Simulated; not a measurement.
# Acetone (C₃H₆O): one molecule under many settings, part 2 of 2

Gaussian basis; the settings change from run to run. The steps go on from the part before.

### 7 wB97/STO-3G

Set apart from the defaults: finite nuclei.

Contents of in.yaml:

```yaml
crystal:
  periodic: [false, false, false]
  atoms:
    - {symbol: C, position_ang: [-0.763494, 0.843730, -0.605477]}
    - {symbol: C, position_ang: [0.498045, 0.046709, -0.400593]}
    - {symbol: C, position_ang: [0.525133, -0.866202, 0.797142]}
    - {symbol: O, position_ang: [1.435022, 0.134763, -1.154115]}
    - {symbol: H, position_ang: [-1.637345, 0.186549, -0.611308]}
    - {symbol: H, position_ang: [-0.898528, 1.540773, 0.227049]}
    - {symbol: H, position_ang: [-0.707841, 1.399416, -1.539552]}
    - {symbol: H, position_ang: [-0.233860, -1.646081, 0.683632]}
    - {symbol: H, position_ang: [1.506749, -1.325622, 0.895784]}
    - {symbol: H, position_ang: [0.276109, -0.314035, 1.707448]}
basis:
  gaussian: {orbitals: STO-3G, nuclear_model: gaussian}
hamiltonian: {xc: {name: wB97}}
output: {forces: true}
```

Started as:

```
> dft run in.yaml --threads 2 --pin off --events-out ev --progress --plain --max-ram 32768MiB --backend cuda --devices 0, --max-vram 18GiB
```

Log, shortened:

```text
Functional definition: wB97
  name "wB97"
  cite "Chai & Head-Gordon, J. Chem. Phys. 128, 084106 (2008) doi:10.1063/1.2834918"
  cite "Becke, J. Chem. Phys. 107, 8554 (1997) doi:10.1063/1.475007"
[...]
  # The coefficients of nought are those of the uniform gas.
[...]
      + integral(e_c_pw_opposite_spin*poly(b97_u_opposite, 1, cos1, cos2, cos3, cos4))
366 factors; integrals over basis functions are off by at most 3.4e-5 eV
169 factors; integrals over basis functions are off by at most 2.6e-6 eV
[...]
mean field -5188.56926871 eV, -190.6764036867 hartree, gradient 5.2e-5 eV, S^2 0.000000; 0 other end points of the search recorded, 0 dependent functions left out
[...]
reference -5188.56926348 eV, -190.6764034944 hartree; 16, 16 occupied and 10, 10 virtual orbitals, 366 factors
Total energy: -5188.56926348 eV, -190.6764034944 hartree
Atom 0 at    -0.763494     0.843730    -0.605477 Å, force    -1.345661     0.564726     0.296694 eV/Å
Atom 1 at     0.498045     0.046709    -0.400593 Å, force    -1.723306    -0.162536     1.385718 eV/Å
Atom 2 at     0.525133    -0.866202     0.797142 Å, force    -0.504166    -0.736372     1.191451 eV/Å
Atom 3 at     1.435022     0.134763    -1.154115 Å, force     3.551440     0.333559    -2.856182 eV/Å
Atom 4 at    -1.637345     0.186549    -0.611308 Å, force    -0.175878    -0.120363    -0.121282 eV/Å
Atom 5 at    -0.898528     1.540773     0.227049 Å, force    -0.022829     0.219547     0.093508 eV/Å
Atom 6 at    -0.707841     1.399416    -1.539552 Å, force    -0.061426     0.194655    -0.283743 eV/Å
Atom 7 at    -0.233860    -1.646081     0.683632 Å, force    -0.071061    -0.228723    -0.018281 eV/Å
Atom 8 at     1.506749    -1.325622     0.895784 Å, force     0.285030    -0.174078     0.103596 eV/Å
Atom 9 at     0.276109    -0.314035     1.707448 Å, force     0.067857     0.109587     0.208519 eV/Å
Dipole moment:    -0.276460    -0.025924     0.222375 e Å
```

Wall time 7 s (1 × H100 (card shared with other runs) with 2 threads, shared host); peak host memory 0.8 GiB.

Largest force 4.570 eV/Å, dipole 1.71 D.

### 8 PBE0-DH/ANO-RCC-VTZP

Set apart from the defaults: charge +1, multiplicity 2, high accuracy.

Changes to in.yaml since step 7:

```diff
@@ -14,4 +14,6 @@
 basis:
-  gaussian: {orbitals: STO-3G, nuclear_model: gaussian}
-hamiltonian: {xc: {name: wB97}}
-output: {forces: true}
+  gaussian: {orbitals: ANO-RCC-VTZP}
+total_charge: 1
+magnetization: {spin_polarized: true, initial_magnetization: 1}
+hamiltonian: {xc: {name: PBE0-DH}}
+accuracy: high
```

Same command.

Log, shortened:

```text
Functional definition: PBE0-DH
  name "PBE0-DH"
  cite "Brémond & Adamo, J. Chem. Phys. 135, 024106 (2011) doi:10.1063/1.3604569"
  cite "Perdew, Burke & Ernzerhof, Phys. Rev. Lett. 77, 3865 (1996) doi:10.1103/PhysRevLett.77.3865"
[...]
3955 factors; integrals over basis functions are off by at most 3.3e-9 eV
[...]
mean field -5242.35887727 eV, -192.6531353411 hartree, gradient 1.5e-8 eV, S^2 0.761573; 0 other end points of the search recorded, 0 dependent functions left out
4 core orbitals not correlated: weight in the atoms' cores, before any rotation towards them, 1.000 or more for the frozen orbitals, at most 0.000 for the correlated occupied ones
reference -5242.35887959 eV, -192.6531354263 hartree; 12, 11 occupied and 188, 189 virtual orbitals, 3955 factors
second order -23.05883649 eV of doubles, -0.00000000 eV of singles
Total energy: -5245.24123415 eV, -192.7590600027 hartree
Relativity: scalar
```

Wall time 35 s (1 × H100 (card shared with other runs) with 2 threads, shared host); peak host memory 1.8 GiB.

⟨S²⟩ 0.762.

### 9 B2PLYP/def2-SVPD

This run has atoms shaken by 0.15 Å.

Contents of in.yaml:

```yaml
crystal:
  periodic: [false, false, false]
  atoms:
    - {symbol: C, position_ang: [-0.758923, 1.000153, -0.523747]}
    - {symbol: C, position_ang: [0.666269, -0.030889, -0.707534]}
    - {symbol: C, position_ang: [0.524200, -0.921652, 0.860793]}
    - {symbol: O, position_ang: [1.448111, 0.147799, -1.063207]}
    - {symbol: H, position_ang: [-1.830518, 0.204173, -0.473711]}
    - {symbol: H, position_ang: [-0.692433, 1.508076, 0.203920]}
    - {symbol: H, position_ang: [-0.762551, 1.109782, -1.808757]}
    - {symbol: H, position_ang: [0.018033, -1.571051, 0.514185]}
    - {symbol: H, position_ang: [1.419229, -1.223962, 0.869156]}
    - {symbol: H, position_ang: [0.482097, -0.438074, 1.647596]}
basis:
  gaussian: {orbitals: def2-SVPD}
hamiltonian: {xc: {name: B2PLYP}}
output: {forces: true}
```

The command is unchanged.

Log, shortened:

```text
Functional definition: B2PLYP
  name "B2PLYP"
  cite "Grimme, J. Chem. Phys. 124, 034108 (2006) doi:10.1063/1.2148954"
  cite "Becke, Phys. Rev. A 38, 3098 (1988) doi:10.1103/PhysRevA.38.3098"
  cite "Lee, Yang & Parr, Phys. Rev. B 37, 785 (1988) doi:10.1103/PhysRevB.37.785"
[...]
1304 factors; integrals over basis functions are off by at most 1.0e-3 eV
[...]
mean field -5224.30626250 eV, -191.9897139851 hartree, gradient 6.1e-6 eV, S^2 0.000000; 0 other end points of the search recorded, 0 dependent functions left out
4 core orbitals not correlated: weight in the atoms' cores, before any rotation towards them, 1.000 or more for the frozen orbitals, at most 0.000 for the correlated occupied ones
reference -5224.30643839 eV, -191.9897204487 hartree; 12, 12 occupied and 115, 115 virtual orbitals, 1304 factors
second order -20.19367651 eV of doubles, -0.00000000 eV of singles
[...]
Atom 0 at    -0.758923     1.000153    -0.523747 Å, force    -3.609385   -12.828171   -17.046153 eV/Å
Atom 1 at     0.666269    -0.030889    -0.707534 Å, force   -80.483469   -15.652656    43.147992 eV/Å
Atom 2 at     0.524200    -0.921652     0.860793 Å, force     2.954688     5.200537    -5.993234 eV/Å
Atom 3 at     1.448111     0.147799    -1.063207 Å, force    79.388837    17.637090   -38.880530 eV/Å
Atom 4 at    -1.830518     0.204173    -0.473711 Å, force     3.415625     2.380812     0.304847 eV/Å
Atom 5 at    -0.692433     1.508076     0.203920 Å, force     1.290734     8.374021    10.084390 eV/Å
Atom 6 at    -0.762551     1.109782    -1.808757 Å, force    -0.487927     1.716399     3.851175 eV/Å
Atom 7 at     0.018033    -1.571051     0.514185 Å, force    -8.051346    -9.145807    -3.242015 eV/Å
Atom 8 at     1.419229    -1.223962     0.869156 Å, force     7.789139    -3.189714     0.044836 eV/Å
Atom 9 at     0.482097    -0.438074     1.647596 Å, force    -2.206897     5.507490     7.728693 eV/Å
Dipole moment:     0.033286    -0.017814    -0.079081 e Å
```

Wall time 6 s (1 × H100 (card shared with other runs) with 2 threads, shared host); peak host memory 0.89 GiB.

Largest force 92.652 eV/Å, dipole 0.42 D.

### 10 B3LYP5/pcseg-2

Options: high accuracy.

Contents of in.yaml:

```yaml
crystal:
  periodic: [false, false, false]
  atoms:
    - {symbol: C, position_ang: [-0.763494, 0.843730, -0.605477]}
    - {symbol: C, position_ang: [0.498045, 0.046709, -0.400593]}
    - {symbol: C, position_ang: [0.525133, -0.866202, 0.797142]}
    - {symbol: O, position_ang: [1.435022, 0.134763, -1.154115]}
    - {symbol: H, position_ang: [-1.637345, 0.186549, -0.611308]}
    - {symbol: H, position_ang: [-0.898528, 1.540773, 0.227049]}
    - {symbol: H, position_ang: [-0.707841, 1.399416, -1.539552]}
    - {symbol: H, position_ang: [-0.233860, -1.646081, 0.683632]}
    - {symbol: H, position_ang: [1.506749, -1.325622, 0.895784]}
    - {symbol: H, position_ang: [0.276109, -0.314035, 1.707448]}
basis:
  gaussian: {orbitals: pcseg-2}
hamiltonian: {xc: {name: B3LYP5}}
accuracy: high
output: {forces: true}
```

The command is unchanged.

Log, shortened:

```text
Functional definition: B3LYP5
  name "B3LYP5"
  cite "Stephens, Devlin, Chabalowski & Frisch, J. Phys. Chem. 98, 11623 (1994) doi:10.1021/j100096a001"
  cite "Becke, Phys. Rev. A 38, 3098 (1988) doi:10.1103/PhysRevA.38.3098"
  cite "Lee, Yang & Parr, Phys. Rev. B 37, 785 (1988) doi:10.1103/PhysRevB.37.785"
  cite "Vosko, Wilk & Nusair, Can. J. Phys. 58, 1200 (1980) doi:10.1139/p80-159"
[...]
3770 factors; integrals over basis functions are off by at most 3.8e-9 eV
[...]
mean field -5255.12992604 eV, -193.1224627270 hartree, gradient 2.1e-8 eV, S^2 0.000000; 0 other end points of the search recorded, 0 dependent functions left out
[...]
reference -5255.12996946 eV, -193.1224643228 hartree; 16, 16 occupied and 188, 188 virtual orbitals, 3770 factors
Total energy: -5255.12996946 eV, -193.1224643228 hartree
Atom 0 at    -0.763494     0.843730    -0.605477 Å, force    -0.198890     0.139510    -0.048667 eV/Å
Atom 1 at     0.498045     0.046709    -0.400593 Å, force    -0.110860    -0.010550     0.089361 eV/Å
Atom 2 at     0.525133    -0.866202     0.797142 Å, force     0.021484    -0.155527     0.190700 eV/Å
Atom 3 at     1.435022     0.134763    -1.154115 Å, force     0.290982     0.027215    -0.234058 eV/Å
Atom 4 at    -1.637345     0.186549    -0.611308 Å, force     0.024310     0.037033    -0.008664 eV/Å
Atom 5 at    -0.898528     1.540773     0.227049 Å, force    -0.006416    -0.016425    -0.039052 eV/Å
Atom 6 at    -0.707841     1.399416    -1.539552 Å, force    -0.023172    -0.016689     0.044495 eV/Å
Atom 7 at    -0.233860    -1.646081     0.683632 Å, force     0.034732     0.018732     0.016422 eV/Å
Atom 8 at     1.506749    -1.325622     0.895784 Å, force    -0.049730     0.010027     0.014392 eV/Å
Atom 9 at     0.276109    -0.314035     1.707448 Å, force     0.017560    -0.033325    -0.024930 eV/Å
Dipole moment:    -0.497368    -0.046681     0.400037 e Å
```

It took 11 s on 1 × H100 (card shared with other runs) with 2 threads, shared host; peak host memory 1.1 GiB.

Largest force 0.374 eV/Å, dipole 3.07 D.

### 11 The runs in one table

```tsv
level	charge	multiplicity	geometry	functions	energy (eV)	time
B97M-V/def2-SVP	0	1	relaxed	86	-5251.285	3.8 s
LC-wPBE/aug-cc-pVDZ	0	1	relaxed	146	-5253.370	4.4 s
wPBEh/cc-pVTZ	0	1	relaxed	204	-5252.214	4.1 s
r2SCAN/cc-pVDZ	-1	2	relaxed	86	-5250.976	9 s
SVWN5/def2-SVPD	0	1	relaxed	131	-5207.648	5.5 s
wB97/STO-3G	0	1	relaxed	26	-5188.569	7 s
PBE0-DH/ANO-RCC-VTZP	1	2	relaxed	204	-5245.241	35 s
B2PLYP/def2-SVPD	0	1	shaken	131	-5229.759	6 s
B3LYP5/pcseg-2	0	1	relaxed	204	-5255.130	11 s
```

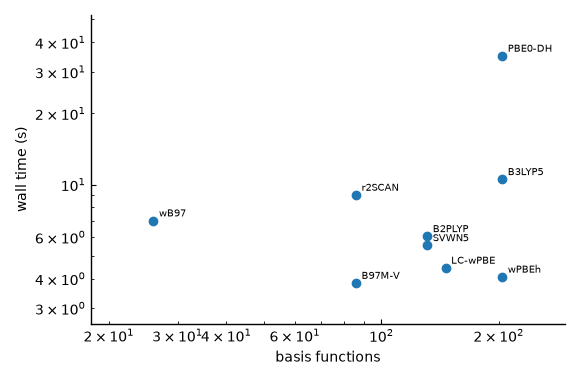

Wall time against the number of basis functions (shared host).

### 12 What came out

This closing draws on all 2 parts.

```
                                         quantity                       value
                                             runs                           9
                                         quickest      B97M-V/def2-SVP, 3.8 s
                                          slowest  PBE0-DH/ANO-RCC-VTZP, 35 s
spread of total energies, same state and geometry                     66.6 eV
                  dipole, same state and geometry              1.71 to 3.14 D
```

**Reading.** PBE0-DH/ANO-RCC-VTZP took 9 times as long as B97M-V/def2-SVP. The jobs differ in tasks and options as well as level. Total energies at one charge and spin differ by 67 eV between levels, so only differences within one level mean anything. At the PBE0-D4/def2-TZVP geometry and in the same state, runs without warnings or point charges leave forces up to 4.57 eV/Å (wB97/STO-3G), against 92.7 eV/Å where the atoms were moved. At that geometry and state the dipole changes by 84 % between the lowest and highest value.

Hardware for the timed runs behind this: one NVIDIA H100 GPU, with 2 threads (processor not recorded). Some GPUs were shared with other jobs. The program was a development build.
